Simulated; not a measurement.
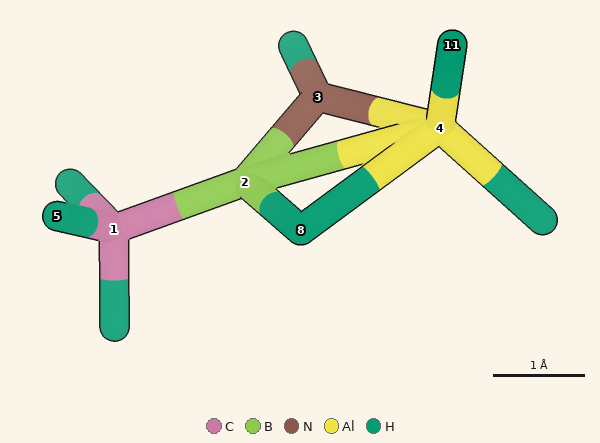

The starting structure (stick view, seen at a tilt; atoms are numbered from 1 in the order of the input). Sticks mark near contacts.

## CH7AlBN: molecular dynamics (part 1 of 2)

System: CH7AlBN.
Method: RKS PBE/def2-SVP.

The geometry comes from this level: PBE0-D4/def2-TZVP. Figures and captions count atoms from 1; the log counts them from 0 in places.

### The input
```yaml
crystal:
  periodic: [false, false, false]
  atoms:
    - {symbol: C, position_ang: [-0.652312, 1.698608, 0.176539]}
    - {symbol: B, position_ang: [-0.098463, 0.248043, 0.027684]}
    - {symbol: N, position_ang: [1.158142, -0.308046, 0.037796]}
    - {symbol: Al, position_ang: [0.463243, -1.978600, -0.220007]}
    - {symbol: H, position_ang: [-1.345902, 1.763601, 1.020820]}
    - {symbol: H, position_ang: [-1.225601, 1.986323, -0.710466]}
    - {symbol: H, position_ang: [0.140228, 2.435118, 0.326169]}
    - {symbol: H, position_ang: [-0.971730, -0.660477, -0.144580]}
    - {symbol: H, position_ang: [2.011413, 0.208320, 0.158764]}
    - {symbol: H, position_ang: [0.381144, -2.550249, -1.695464]}
    - {symbol: H, position_ang: [0.205238, -2.899540, 1.043243]}
basis:
  gaussian: {orbitals: def2-SVP}
hamiltonian: {xc: {name: PBE}}
md: {timestep: 1 fs, n_steps: 20, ensemble: nvt_nose_hoover, temperature: 500, initial_velocities: maxwell_boltzmann, seed: 901}
```

Hardware: 2 threads of Arm Neoverse V2, 23 GiB of memory available, shared host.

Launch command:
```bash
dft run in.yaml --threads 2 --pin off --events-out ev --progress --plain --max-ram 4352MiB
```

### What the program printed
```
Functional definition: PBE
  name "PBE"
  cite "Perdew, Burke & Ernzerhof, Phys. Rev. Lett. 77, 3865 (1996) doi:10.1103/PhysRevLett.77.3865"
  parent pbe
  parameter kappa = 0.804
  parameter beta = 0.06672455060314922
  exchange = pbe_x(kappa = kappa, mu = beta*pi^2/3)
  correlation = pbe_c(beta = beta)
1083 factors; their error is unknown
mean field evaluation 1: about -9889.6931 eV, gradient 7.6e1 eV
mean field evaluation 2: about -9849.5410 eV, gradient 1.4e2 eV
mean field evaluation 4: about -9902.3890 eV, gradient 1.5e1 eV
mean field evaluation 8: about -9902.9030 eV, gradient 1.9e-1 eV
mean field evaluation 16: about -9902.8594 eV, gradient 6.0e-5 eV
mean field -9902.85941575 eV, -363.9233711297 hartree, gradient 6.0e-5 eV, S^2 0.000000; 0 other end points of the search recorded, 0 dependent functions left out
the calculation of the forces begins
reference -9902.85945895 eV, -363.9233727171 hartree; 19, 19 occupied and 76, 76 virtual orbitals, 1083 factors
md step     0: t =     0.00 fs  T =   500.0 K  F+E_penalty+E_count = -9902.85941575 eV  E_kin = 0.581670 eV  conserved = -9902.27774576 eV  (25 SCF iters)
these checks for a lower state are left out or cut short: starts, cluster_reference, orbital_swaps, neighbouring_geometries, increment
1083 factors; their error is unknown
mean field -9902.85017182 eV, -363.9230314214 hartree, gradient 2.6e-5 eV, S^2 0.000000; 0 other end points of the search recorded, 0 dependent functions left out
[... from here on the field's lines of each further geometry are left out, up to the last ...]
md step     1: t =     1.00 fs  T =   493.2 K  F+E_penalty+E_count = -9902.85017182 eV  E_kin = 0.573718 eV  conserved = -9902.27645413 eV  (27 SCF iters)
md step     2: t =     2.00 fs  T =   426.1 K  F+E_penalty+E_count = -9902.76738782 eV  E_kin = 0.495722 eV  conserved = -9902.27166910 eV  (28 SCF iters)
md step     3: t =     3.00 fs  T =   354.3 K  F+E_penalty+E_count = -9902.68098670 eV  E_kin = 0.412185 eV  conserved = -9902.26882115 eV  (28 SCF iters)
md step     4: t =     4.00 fs  T =   314.4 K  F+E_penalty+E_count = -9902.63527787 eV  E_kin = 0.365752 eV  conserved = -9902.26958094 eV  (28 SCF iters)
md step     5: t =     5.00 fs  T =   297.6 K  F+E_penalty+E_count = -9902.61897298 eV  E_kin = 0.346257 eV  conserved = -9902.27282997 eV  (27 SCF iters)
md step     6: t =     6.00 fs  T =   270.3 K  F+E_penalty+E_count = -9902.58746829 eV  E_kin = 0.314402 eV  conserved = -9902.27326095 eV  (27 SCF iters)
md step     7: t =     7.00 fs  T =   235.5 K  F+E_penalty+E_count = -9902.54201916 eV  E_kin = 0.274012 eV  conserved = -9902.26830110 eV  (27 SCF iters)
md step     8: t =     8.00 fs  T =   241.4 K  F+E_penalty+E_count = -9902.54949165 eV  E_kin = 0.280778 eV  conserved = -9902.26913157 eV  (27 SCF iters)
md step     9: t =     9.00 fs  T =   278.6 K  F+E_penalty+E_count = -9902.59836661 eV  E_kin = 0.324124 eV  conserved = -9902.27482606 eV  (27 SCF iters)
md step    10: t =    10.00 fs  T =   288.3 K  F+E_penalty+E_count = -9902.60940800 eV  E_kin = 0.335434 eV  conserved = -9902.27476712 eV  (28 SCF iters)
md step    11: t =    11.00 fs  T =   262.2 K  F+E_penalty+E_count = -9902.57570873 eV  E_kin = 0.305029 eV  conserved = -9902.27170468 eV  (29 SCF iters)
md step    12: t =    12.00 fs  T =   234.3 K  F+E_penalty+E_count = -9902.54103939 eV  E_kin = 0.272516 eV  conserved = -9902.26978398 eV  (29 SCF iters)
md step    13: t =    13.00 fs  T =   228.8 K  F+E_penalty+E_count = -9902.53507080 eV  E_kin = 0.266138 eV  conserved = -9902.27044282 eV  (29 SCF iters)
md step    14: t =    14.00 fs  T =   236.9 K  F+E_penalty+E_count = -9902.54710460 eV  E_kin = 0.275563 eV  conserved = -9902.27333229 eV  (28 SCF iters)
md step    15: t =    15.00 fs  T =   226.9 K  F+E_penalty+E_count = -9902.53615229 eV  E_kin = 0.263956 eV  conserved = -9902.27429502 eV  (28 SCF iters)
md step    16: t =    16.00 fs  T =   196.6 K  F+E_penalty+E_count = -9902.49564935 eV  E_kin = 0.228684 eV  conserved = -9902.26937259 eV  (28 SCF iters)
md step    17: t =    17.00 fs  T =   196.8 K  F+E_penalty+E_count = -9902.49439438 eV  E_kin = 0.228963 eV  conserved = -9902.26815379 eV  (28 SCF iters)
md step    18: t =    18.00 fs  T =   235.8 K  F+E_penalty+E_count = -9902.54585211 eV  E_kin = 0.274338 eV  conserved = -9902.27461454 eV  (27 SCF iters)
md step    19: t =    19.00 fs  T =   250.3 K  F+E_penalty+E_count = -9902.56315742 eV  E_kin = 0.291174 eV  conserved = -9902.27553815 eV  (29 SCF iters)
the calculation of the forces begins
reference -9902.52679213 eV, -363.9111474372 hartree; 19, 19 occupied and 76, 76 virtual orbitals, 1083 factors
1083 factors; their error is unknown
mean field evaluation 192: about -9902.5267 eV, gradient 2.0e-3 eV
mean field -9902.52674903 eV, -363.9111458532 hartree, gradient 2.2e-5 eV, S^2 0.000000; 1 other end points of the search recorded, 0 dependent functions left out
the calculation of the forces begins
reference -9902.52679213 eV, -363.9111474372 hartree; 19, 19 occupied and 76, 76 virtual orbitals, 1083 factors
md step    20: t =    20.00 fs  T =   223.4 K  F+E_penalty+E_count = -9902.52674903 eV  E_kin = 0.259868 eV  conserved = -9902.27090718 eV  (27 SCF iters)
```

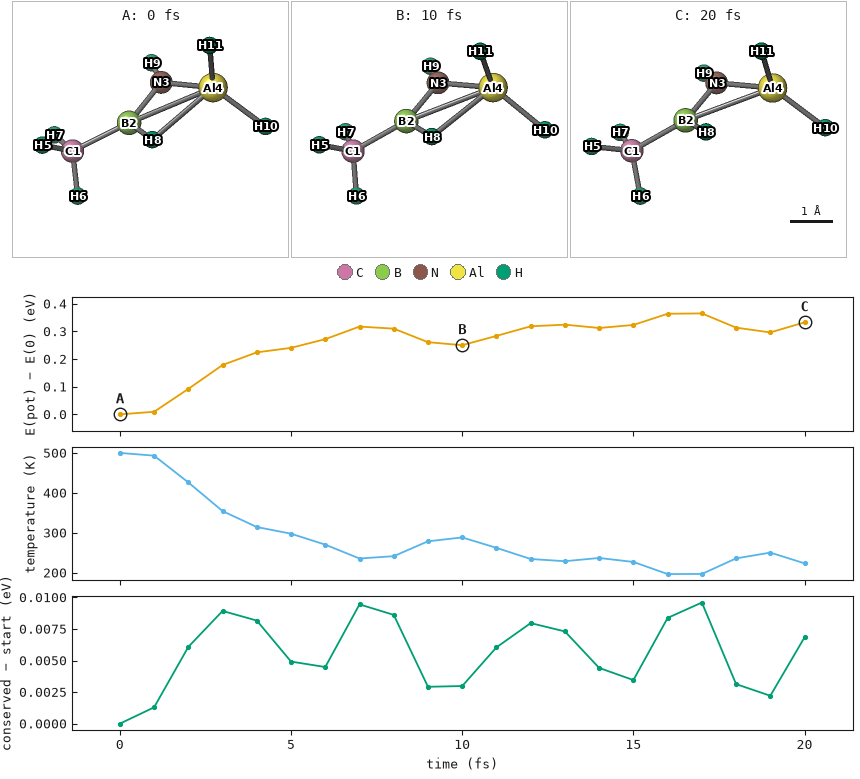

Frames of the molecular dynamics (ball-and-stick, seen at a tilt) above the curves, on which the letters mark them. The trajectory kept here has 21 frames over 20 fs. The temperature starts at 500 K, ranges from 197 to 500 K and averages 235 K over the second half. The potential energy ends 0.333 eV above its first value. The conserved quantity stays within 0.0096 eV. After an unweighted best fit of the last frame on the first, the root-mean-square displacement is 0.20 Å.

```
Total energy: -9902.52679213 eV, -363.9111474372 hartree
Atom 0 at    -0.600176     1.701133     0.132294 Å, force    -0.676730    -0.488620    -0.020000 eV/Å
Atom 1 at    -0.183950     0.169258     0.146251 Å, force    -0.506561     0.785655     0.184912 eV/Å
Atom 2 at     1.131575    -0.259342     0.069455 Å, force     0.857337     0.202265    -0.216554 eV/Å
Atom 3 at     0.490276    -1.986907    -0.259832 Å, force    -0.327637    -0.113460     0.705894 eV/Å
Atom 4 at    -1.179891     2.128290     0.961385 Å, force    -0.737937    -0.428097     0.321699 eV/Å
Atom 5 at    -1.153741     1.925724    -0.807993 Å, force     0.130342     0.164039     0.097259 eV/Å
Atom 6 at     0.285997     2.313076     0.226441 Å, force     1.027510     0.492575    -0.520417 eV/Å
Atom 7 at    -1.089406    -0.793657     0.149811 Å, force     0.744425     0.621353    -0.170033 eV/Å
Atom 8 at     1.910145     0.459197     0.016159 Å, force    -1.038218    -1.247305     0.041772 eV/Å
Atom 9 at     0.369430    -2.588201    -1.732638 Å, force     0.131387     0.033622    -0.046588 eV/Å
Atom 10 at    -0.006643    -2.800934     1.067079 Å, force     0.396082    -0.022026    -0.377943 eV/Å
Dipole moment:     0.217790     0.366277    -0.048793 e Å
```

### Trajectory as extended XYZ (Å, eV, eV/Å), 21 frames, from step=0 to step=20
```
11
Properties=species:S:1:pos:R:3:forces:R:3 step=0 time_fs=0.0 energy=-9902.85942 temperature=500.0
C    -0.6523    1.6986    0.1765    0.1403  -0.2530  -0.0223
B    -0.0985    0.2480    0.0277   -0.2308   0.1951   0.0100
N     1.1581   -0.3080    0.0378    0.2114  -0.0537   0.0068
Al    0.4632   -1.9786   -0.2200   -0.2061  -0.4153  -0.0663
H    -1.3459    1.7636    1.0208   -0.3510   0.0322   0.4110
H    -1.2256    1.9863   -0.7105   -0.2926   0.1406  -0.4332
H     0.1402    2.4351    0.3262    0.3967   0.3745   0.0752
H    -0.9717   -0.6605   -0.1446   -0.2200  -0.2109  -0.0413
H     2.0114    0.2083    0.1588    0.5783   0.3713   0.0848
H     0.3811   -2.5502   -1.6955   -0.0017  -0.0680  -0.1881
H     0.2052   -2.8995    1.0432   -0.0245  -0.1128   0.1634
11
Properties=species:S:1:pos:R:3:forces:R:3 step=1 time_fs=1.0 energy=-9902.85017 temperature=493.2
C    -0.6510    1.6942    0.1729    0.5422   0.1901   0.2753
B    -0.1037    0.2460    0.0400   -0.4203  -0.0487  -0.2251
N     1.1535   -0.3033    0.0389    1.5970   0.5972   0.1844
Al    0.4661   -1.9783   -0.2232   -0.3589  -0.5895   0.1786
H    -1.3507    1.7580    1.0213   -0.1199   0.1632   0.2568
H    -1.2089    2.0037   -0.7109   -0.4115   0.0941  -0.5664
H     0.1848    2.4181    0.2945   -0.1595  -0.0027   0.1763
H    -0.9842   -0.6809   -0.1457    0.0035   0.0056   0.0476
H     2.0426    0.2270    0.1503   -0.7859  -0.4003  -0.0763
H     0.3667   -2.5510   -1.7019    0.0376  -0.0597  -0.1238
H     0.1720   -2.8929    1.0709    0.0756   0.0507  -0.1275
11
Properties=species:S:1:pos:R:3:forces:R:3 step=2 time_fs=2.0 energy=-9902.76739 temperature=426.1
C    -0.6493    1.6899    0.1696    0.7323   0.6428   0.4003
B    -0.1093    0.2440    0.0521   -0.5336  -0.2918  -0.4491
N     1.1500   -0.2981    0.0401    2.3945   0.9215   0.2611
Al    0.4689   -1.9782   -0.2263   -0.5001  -0.7171   0.3784
H    -1.3566    1.7540    1.0243    0.1467   0.2730   0.0406
H    -1.1961    2.0220   -0.7168   -0.3937  -0.0159  -0.4816
H     0.2278    2.4010    0.2645   -0.6800  -0.3075   0.2890
H    -0.9966   -0.7012   -0.1463    0.2030   0.2036   0.1309
H     2.0663    0.2419    0.1411   -1.6215  -0.8466  -0.1408
H     0.3527   -2.5523   -1.7095    0.0761  -0.0439  -0.0450
H     0.1396   -2.8858    1.0973    0.1763   0.1818  -0.3836
11
Properties=species:S:1:pos:R:3:forces:R:3 step=3 time_fs=3.0 energy=-9902.68099 temperature=354.3
C    -0.6470    1.6862    0.1665    0.6918   1.0143   0.3193
B    -0.1154    0.2417    0.0639   -0.5494  -0.5246  -0.6536
N     1.1481   -0.2922    0.0415    2.5287   0.9001   0.2555
Al    0.4715   -1.9783   -0.2292   -0.6163  -0.7745   0.5249
H    -1.3610    1.7526    1.0277    0.3787   0.3598  -0.1595
H    -1.1872    2.0401   -0.7272   -0.2691  -0.1845  -0.2210
H     0.2643    2.3809    0.2372   -1.0394  -0.4565   0.4067
H    -1.0070   -0.7196   -0.1457    0.3537   0.3623   0.2021
H     2.0745    0.2487    0.1306   -1.8588  -0.9437  -0.1275
H     0.3394   -2.5540   -1.7175    0.1122  -0.0235   0.0378
H     0.1088   -2.8770    1.1200    0.2679   0.2707  -0.5847
11
Properties=species:S:1:pos:R:3:forces:R:3 step=4 time_fs=4.0 energy=-9902.63528 temperature=314.4
C    -0.6441    1.6833    0.1637    0.4935   1.2437   0.1025
B    -0.1220    0.2389    0.0750   -0.4701  -0.7339  -0.8326
N     1.1480   -0.2858    0.0431    2.0179   0.5539   0.1933
Al    0.4738   -1.9788   -0.2320   -0.6988  -0.7572   0.6208
H    -1.3619    1.7546    1.0296    0.5285   0.4246  -0.2867
H    -1.1807    2.0564   -0.7398   -0.1081  -0.3723   0.1002
H     0.2908    2.3565    0.2139   -1.1856  -0.4359   0.5146
H    -1.0141   -0.7345   -0.1432    0.4441   0.4714   0.2574
H     2.0648    0.2464    0.1188   -1.5097  -0.7087  -0.0615
H     0.3271   -2.5559   -1.7252    0.1442  -0.0019   0.1148
H     0.0806   -2.8656    1.1372    0.3440   0.3163  -0.7227
11
Properties=species:S:1:pos:R:3:forces:R:3 step=5 time_fs=5.0 energy=-9902.61897 temperature=297.6
C    -0.6408    1.6814    0.1610    0.2120   1.2838  -0.1532
B    -0.1290    0.2355    0.0854   -0.3125  -0.8964  -0.9802
N     1.1492   -0.2789    0.0448    0.8569  -0.1265   0.0960
Al    0.4760   -1.9795   -0.2346   -0.7426  -0.6740   0.6720
H    -1.3577    1.7607    1.0287    0.5735   0.4693  -0.3125
H    -1.1754    2.0692   -0.7515    0.0239  -0.5301   0.3670
H     0.3060    2.3279    0.1954   -1.1004  -0.2589   0.5987
H    -1.0169   -0.7449   -0.1382    0.4707   0.5263   0.2948
H     2.0408    0.2374    0.1065   -0.5526  -0.1323   0.0364
H     0.3163   -2.5578   -1.7318    0.1705   0.0178   0.1775
H     0.0557   -2.8511    1.1474    0.4004   0.3211  -0.7966
11
Properties=species:S:1:pos:R:3:forces:R:3 step=6 time_fs=6.0 energy=-9902.58747 temperature=270.3
C    -0.6374    1.6805    0.1582   -0.1140   1.1087  -0.3729
B    -0.1362    0.2312    0.0950   -0.1028  -0.9774  -1.0890
N     1.1511   -0.2722    0.0466   -0.7798  -1.0653  -0.0038
Al    0.4778   -1.9804   -0.2369   -0.7453  -0.5418   0.6821
H    -1.3480    1.7713    1.0248    0.5116   0.4959  -0.2323
H    -1.1697    2.0770   -0.7596    0.0893  -0.6213   0.5073
H     0.3107    2.2969    0.1827   -0.7811   0.0512   0.6490
H    -1.0153   -0.7502   -0.1304    0.4322   0.5229   0.3126
H     2.0114    0.2271    0.0945    0.8656   0.7064   0.1338
H     0.3070   -2.5596   -1.7367    0.1903   0.0328   0.2199
H     0.0346   -2.8336    1.1500    0.4341   0.2879  -0.8067
```

Time and hardware: the run behind this (11 atoms in its input) took 30 s of wall time on 2 threads of Arm Neoverse V2. The machine was shared with other jobs. The program was a development build.
